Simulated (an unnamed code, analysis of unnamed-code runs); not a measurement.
# The substitutional impurity O_C in SiC (F-43m) at charge +1, part 2 of 2

How does the lattice of SiC (F-43m) respond to O_C at charge +1, and which states lie at the filling edge? The model is a cell of 54 host atoms with 1 C taken out and 1 O put in.

unnamed code; plane-wave PAW DFT, PBE; relaxation and single points of a defect supercell at fixed charge in a uniform background.

So far: Set-up; Geometry, PBE.

## 3. Single point on the relaxed structure

Level of this step: plane-wave PAW DFT, PBE; single point of a charged defect supercell on the structure relaxed with PBE; PAW set soft_1 (unnamed code).

The relaxed structure is kept and the sampling changed to a 2×2×2 shifted mesh. This run also reports how far each state near the gap is spread, and the spin density at the nuclei.

The sampling is now a 2×2×2 shifted mesh.

qp1_M1.point/input.yaml

```yaml
crystal:
  checkpoint: "../qp1_M1.relax_smeared.run"
  host: checkpoint
total_charge: 1
basis:
  ecutwfc: 420
  xc_grid: 2
hamiltonian:
  xc: pbe
  pseudopotentials: { kind: paw, paw: { folder: soft_1 } }
kpoints:
  mp_grid: { grid: [2, 2, 2], shift: [0.5, 0.5, 0.5] }
magnetization:
  spin_polarized: true
  initial_magnetization: 1
  spin_locking: { lock_magnetization: hard }
scf:
  occupations: { method: fermi_dirac, width: 0.01 }
  max_iter: 60
output:
  forces: true
  eigenvalues: true
  charged_corrections:
    epsilon: 7.06
    static_epsilon: 10.43
    defect_position: [0.416667, 0.416667, 0.416667]
  eigenstates: { localisation: true }
  populations: true
  efg: {}
  band_densities: [{ bands: [v1, v1] }, { bands: [c1, c1] }]
  write_density: true
  write_potential: true
  volumetric_format: npy
  elf: true
checkpoint:
  read: "../qp1_M1.relax_smeared.run"
  write: "../qp1_M1.point.run"
  compress: false
  write_wavefunctions: false
  write_every: 100000
```

Started as:

```bash
> dft run input.yaml --threads 4 --pin off --max-ram 7536MiB --backend cpu --events-out ev --progress --plain --runs-dir out
```

Numbers of over 12 decimals in the logs are rounded to 6 here.

Output:

```text
[...]
crystal.checkpoint: the structure is that of <dir>, a `relax` run, at its step 5: its result, under pbe at a charge of 1 e; 54 atoms read, 0 with a starting moment; crystal.structure_sha256 for this input is
[...]
Crystal: 54 atoms, lattice volume = 566.950 Å³
Basis set: ecut = 420 eV, 11017 PW (Γ), exchange–correlation on 128×128×128 points (8 copies of the dense FFT grid, shifted against one another)
Bands: 163, of which v1, the nominal top of the filled ones, is band 109 counted from 1 (108 counted from 0)
Symmetry: 1 space group operations
[...]
k-points: 4 of 8 (time reversal used)
[...]
Starting moments: Σ|m| = 1 μB on 54 of 54 sites; this step starts from the density that it was given
[...]
SCF iter   8: F=-24279.171001 eV  HF=-24279.171001 eV  |F-HF|=2.34e-8  |Δ(HF+E_count)|=   1.11e-7  Δρ=1.18e-6 (↑1.12e-6 ↓1.18e-6)  dr2=3.62e-8  dr2_m=1.51e-10  M=1.000 μB ∫|m|=1.065 μB  ethr=4.61e-11  ⟨swp⟩=12.5  Hψ=8795  notcnv=0
SCF 1 converged in 8 iterations: F = -24279.171001 eV  dr2 = 3.62e-8
[...]
SCF converged after 8 iterations
Stability checked in part: among states of this total moment the steps that led to this state did not find it unstable. No probe was made; neither looks for a lower state of another moment (fixed_total_moment; see scf.lower_state_search)
Magnetization: 1.0000 μB (109.0000 up, 108.0000 down)
Absolute magnetization: 1.0678 μB (∫|ρ↑−ρ↓|, with the PAW one-centre terms)
[...]
Per-site moments (μB) at R_I (Å): [(0.00192213, 0.781552), (0.00130721, 0.780157), (0.00472566, 0.780157), [... 51 left out ...]
Free energy (F): -24279.171001 eV
[...]
Internal energy: -24279.171001 eV  (E = F + TS)
E sigma→0 (E₀):  -24279.171001 eV
Fermi energy:    10.912340 (↑ 11.286245, ↓ 10.058432) eV
[...]
--- Forces (eV/Å), atoms counted from 1 ---
  atom   1  Si     0.00399955     0.00629474     0.00657114
  atom   2  C      0.00403586     0.00262337     0.00411516
  [... 19 atoms left out ...]
  atom  22  C      0.06990550     0.16445102     0.07090894
  [... 1 atom left out ...]
  atom  24  C     -0.16393608    -0.04727165     0.06691934
  [... 2 atoms left out ...]
  atom  27  Si    -0.05910590    -0.05856924    -0.06092996
  atom  28  O     -0.03141960    -0.03737691    -0.02451016
  atom  29  Si     0.06144301     0.05858500    -0.11975304
  [... 3 atoms left out ...]
  atom  33  Si     0.06028186    -0.11810932     0.05907538
  [... 6 atoms left out ...]
  atom  40  C      0.06960044    -0.05030831    -0.16188720
  [... 3 atoms left out ...]
  atom  44  C      0.06752951    -0.16210861    -0.05147453
  atom  45  Si    -0.11889280     0.05980809     0.05957015
  atom  46  C      0.20088792    -0.03983614    -0.03526848
  [... 8 atoms left out ...]
  max |Σ_I F_I| component: 1.69e-5 eV/Å
--- PAW observables at the nuclei: V_zz in 10²¹ V/m², potentials from the cell's mean, atoms counted from 1 ---
  [... 42 lines on atoms farther from the defect left out ...]
  atom  22  C  V_zz =    +0.475736   η = 0.7683   by run symmetry: allowed
            electrostatic potential = -418.193917 V   contact ρ = 867.855715 e/Å³   contact ρ_s (e/Å³): all electrons +0.070094, valence +0.067858
  [... 2 lines on atoms farther from the defect left out ...]
  atom  24  C  V_zz =    +0.460399   η = 0.6724   by run symmetry: allowed
[...]
atom  27  Si V_zz =    +9.738503   η = 0.0007   by run symmetry: allowed
[...]
atom  28  O  V_zz =    -0.152187   η = 0.3034   by run symmetry: allowed
[...]
atom  29  Si V_zz =    +9.387117   η = 0.0048   by run symmetry: allowed
[...]
atom  33  Si V_zz =    +9.419623   η = 0.0044   by run symmetry: allowed
[...]
atom  40  C  V_zz =    +0.461507   η = 0.6741   by run symmetry: allowed
[...]
atom  44  C  V_zz =    +0.464227   η = 0.6735   by run symmetry: allowed
[...]
atom  45  Si V_zz =    +9.403816   η = 0.0046   by run symmetry: allowed
[...]
atom  46  C  V_zz =    +0.449303   η = 0.7703   by run symmetry: allowed
[...]
--- Charged-cell corrections in eV (Makov–Payne, q = +1.000 e, ε = 7.060 of the electrons, 10.430 with the ions) ---
[...]
E_corr1          = +0.355884  (monopole, q²α_M/2εL)
  F Makov-Payne    = n/a  (the rows are of the electrons' constant alone; dft place-levels tells what screens the charge)
[...]
--- Band table (eV; the first three rows and the last of 8) ---
[...]
[... further k-points left out ...]
--- Löwdin populations: 54 sites ---
  site symbol       q [e]    m [muB]
     0     Si      2.9953     0.0106
     1      C      4.9125     0.0057
  [... 19 atoms left out ...]
    21      C      4.9070     0.0044
  [... 1 atom left out ...]
    23      C      4.9066     0.0028
  [... 2 atoms left out ...]
    26     Si      2.9321     0.0843
    27      O      6.6335     0.0429
    28     Si      2.9331     0.0900
  [... 3 atoms left out ...]
    32     Si      2.9341     0.0908
  [... 6 atoms left out ...]
    39      C      4.9065     0.0028
  [... 3 atoms left out ...]
    43      C      4.9065     0.0027
    44     Si      2.9337     0.0905
    45      C      4.9084     0.0055
  [... 8 atoms left out ...]
  spilling = 0.009770 (of n_electrons = 217.000000)
--- Band densities, each state counted as filled ---
  window                                       electrons  max residual (eV)  cut levels
  bands: [v1, v1]                    1.000000 + 1.000000             3.7e-4           0
  bands: [c1, c1]                    1.000000 + 1.000000             3.2e-4           1
```

Wall time 66 s (4 threads of Arm Neoverse V1, shared host); peak memory 2.1 GiB.

The column dr2 measures how far the density is from self-consistency, as an energy; F and HF (Harris–Foulkes) agree once it is small.

Under PBE at a 2×2×2 shifted mesh the largest force component on this structure is 0.20 eV/Å, so it isn't at rest in these settings.

States next to the filling edge at the first k-point, on the run's own zero (eigenstates.tsv). The participation number counts the atoms that a state is spread over, of 54; bands count from 0.

| spin | band | energy (eV) | occupation | participation | largest share on | share |
| --- | --- | --- | --- | --- | --- | --- |
| down | 102 | 8.474 | 1.00 | 38.0 | C12 | 0.04 |
| down | 103 | 8.556 | 1.00 | 32.5 | C54 | 0.06 |
| down | 104 | 8.638 | 1.00 | 39.0 | C6 | 0.04 |
| down | 105 | 8.638 | 1.00 | 39.0 | C14 | 0.05 |
| down | 106 | 9.146 | 1.00 | 34.2 | C18 | 0.05 |
| down | 107 | 9.146 | 1.00 | 34.2 | C42 | 0.05 |
| down | 108 | 10.969 | 0.00 | 21.8 | O28 | 0.10 |
| down | 109 | 11.815 | 0.00 | 49.3 | Si33 | 0.03 |
| down | 110 | 11.816 | 0.00 | 49.3 | Si7 | 0.03 |
| down | 111 | 12.185 | 0.00 | 45.6 | Si33 | 0.03 |
| down | 112 | 12.505 | 0.00 | 50.2 | Si33 | 0.04 |
| up | 103 | 8.546 | 1.00 | 32.3 | C54 | 0.06 |
| up | 104 | 8.632 | 1.00 | 38.9 | C6 | 0.04 |
| up | 105 | 8.632 | 1.00 | 39.0 | C14 | 0.05 |
| up | 106 | 9.140 | 1.00 | 34.1 | C18 | 0.05 |
| up | 107 | 9.140 | 1.00 | 34.1 | C42 | 0.05 |
| up | 108 | 10.797 | 1.00 | 21.5 | O28 | 0.10 |
| up | 109 | 11.718 | 0.00 | 48.9 | Si33 | 0.03 |
| up | 110 | 11.719 | 0.00 | 48.9 | Si29 | 0.03 |
| up | 111 | 12.095 | 0.00 | 45.1 | Si33 | 0.03 |
| up | 112 | 12.401 | 0.00 | 32.3 | Si27 | 0.10 |
| up | 113 | 12.418 | 0.00 | 49.4 | Si33 | 0.04 |

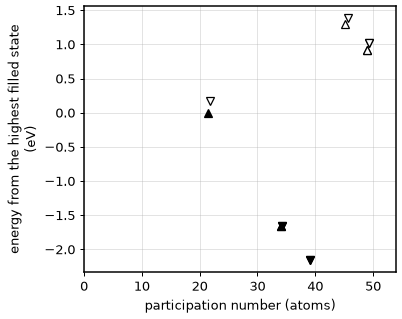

States next to the filling edge at the first k-point: energy against spread. Filled marks are occupied, open marks empty; triangles up and down are the spins.

Under PBE at the first k-point of a 2×2×2 shifted mesh, the highest filled state is spin up, spread over 21 of 54 atoms, and the lowest empty one, 0.17 eV above it, is spin down, spread over 22 of 54 atoms.

Valence electrons by atom (Löwdin), nearest atoms first, with the excess over far atoms of the same element, which can also hold differences between inequivalent host sites (the log counts sites from 0):

| atom | distance from the centre (Å) | electrons | excess |
| --- | --- | --- | --- |
| O28 | 0.01 | 6.634 | - |
| Si45 | 2.01 | 2.934 | -0.061 |
| Si29 | 2.02 | 2.933 | -0.061 |
| Si33 | 2.02 | 2.934 | -0.060 |
| Si27 | 2.02 | 2.932 | -0.062 |
| C40 | 3.08 | 4.907 | -0.005 |
| C44 | 3.09 | 4.906 | -0.005 |
| C24 | 3.09 | 4.907 | -0.005 |

The atoms' spheres hold 0.18 of the 1 μB, none over 0.03 μB.

Contact couplings A = (2/3) μ0 ge μB gN μN ρs / (2S h), for each element's most abundant magnetic isotope:

| atom | isotope | distance from the centre (Å) | contact spin density (e/Å³) | A (MHz) |
| --- | --- | --- | --- | --- |
| O28 | 17O | 0.01 | 2.52 | -226.5 |
| Si33 | 29Si | 2.02 | 0.216 | -28.4 |
| Si45 | 29Si | 2.01 | 0.215 | -28.3 |
| Si29 | 29Si | 2.02 | 0.214 | -28.2 |
| Si27 | 29Si | 2.02 | 0.118 | -15.5 |
| Si3 | 29Si | 4.77 | 0.117 | -15.4 |
| Si19 | 29Si | 4.77 | 0.117 | -15.4 |
| Si7 | 29Si | 4.77 | 0.117 | -15.4 |
| C24 | 13C | 3.09 | 0.0765 | 12.7 |
| C40 | 13C | 3.08 | 0.0765 | 12.7 |

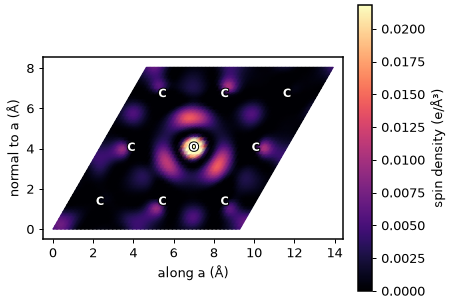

Spin density in the ac plane at fractional y = 0.417, through the centre, with atoms of C and O within 0.45 Å of it.

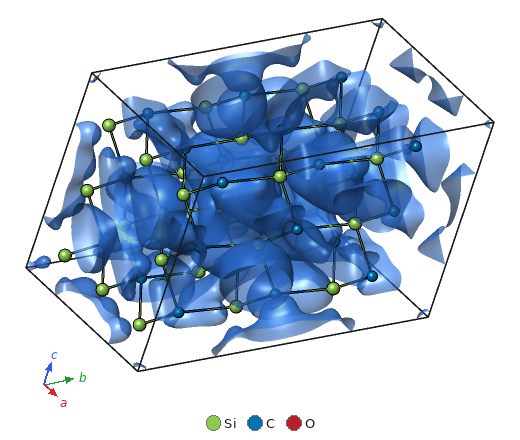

Surface of spin density = 0.0024 e/Å³, which holds about 70 % of the integral of its size.

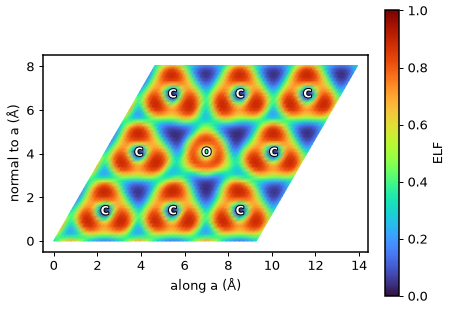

ELF in the ac plane at fractional y = 0.417, through the centre, with atoms of C and O within 0.45 Å of it. It is the smooth field of the valence electrons, not physical close to the nuclei.

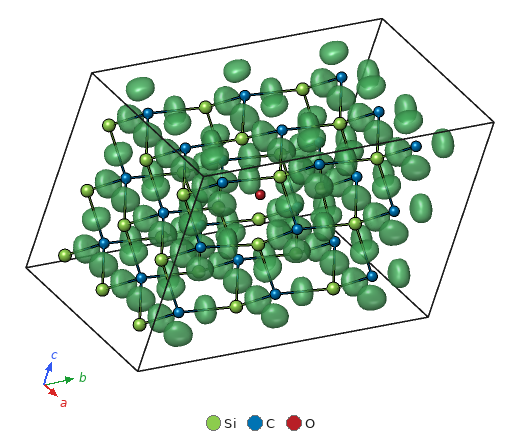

Surface of ELF = 0.85.

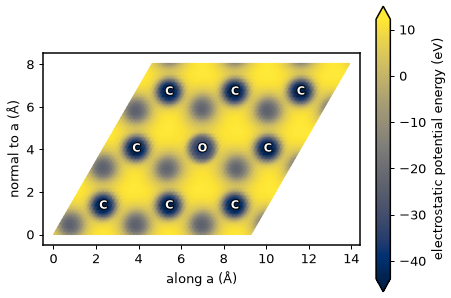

Electrostatic potential energy in the ac plane at fractional y = 0.417, through the centre, with atoms of C and O within 0.45 Å of it. With pseudopotentials it is smooth inside the atoms' cores, unlike the true potential.

From the caveats of place-levels on the PBE run of this state at a 2×2×2 shifted mesh, each cut to its opening words:

- charge +1 (1 μB): how wide its charge is, is not read beside other atoms or cores, and a band state would take no correction
- charge +1 (1 μB): its alignment with the host at atomic sites is doubtful: the mean over the far sites moves by -0.2058 eV from their farther parts to their nearer, more than [...]
- charge +1 (1 μB): the host's ions (past the first shell or, of a walk that freed a part, those that it held) aren't shown at rest: they stand up to 0.011 Å off their sites, 0.51 [...]

## 4. Outcome

| Property | Result |
| --- | --- |
| charge | +1 |
| total moment | 1.00 μB, locked in the input |
| energy gained in the first finished relaxation of this state as set up | 2.88 eV, from the randomly displaced start |
| largest displacement from the ideal sites | 0.13 Å |
| neighbours of O28 | Si 2.01, Si 2.01, Si 2.01, Si 2.03, C 3.08, C 3.08, C 3.08, C 3.09, C 3.09, C 3.09, C 3.09, C 3.09, C 3.09, C 3.10 Å |
| move of O28 off its site | 0.01 Å |
| highest filled state at the first k-point | spin up, spread over 21 of 54 atoms |
| lowest empty state at the first k-point | 0.17 eV above it, spin down, spread over 22 of 54 atoms |

What this shows: At charge +1 the cell relaxes by 2.88 eV from its start (a figure that depends in part on that start) in its first finished relaxation; after the last one (PBE) atoms stand up to 0.13 Å from the ideal sites; at the first k-point the highest filled state is spread over 21 of 54 atoms and the lowest empty one lies 0.17 eV above it. place-levels (PBE) holds charge +1 at 1 μB, and puts (+1/0) at 1.63 eV above the valence top, with a gap of 1.37 eV. The energy fell by 2.883 eV from the randomly displaced start; against the sites as typed, Si27 ends farthest off, by 0.13 Å, once the mean shift is taken out. Against a neutral run at the same places, place-levels reads the difference in charge as wide (2.13 Å where it is widest against the cell, wide from 1.31 Å); the carrier so read can be that of either run. Under PBE the spin or a carrier reads as spread out; as far as it is, those hyperfine couplings shrink as the cell grows and aren't those of a centre alone. What this leaves open: PBE makes the gap too small and tends to spread out bound carriers; force components of up to 0.20 eV/Å remain in a run at the final settings.

[Logs are printed without paths, hosts, clocks, repeated set-up lines and the standing remarks that a program may print on its own settings, such as how far it seeks lower states.]

[Hosts, paths, dates, database ids (printed as entryN), source tags and the programs' standing remarks are cut or masked in the printed files.]

[A defect's name tells the site on which it was built; relaxed atoms can leave that site.]

[For some hosts the program warned that the k-mesh of the response run may be too coarse for force constants and the static dielectric constant; such warnings are not shown here.]
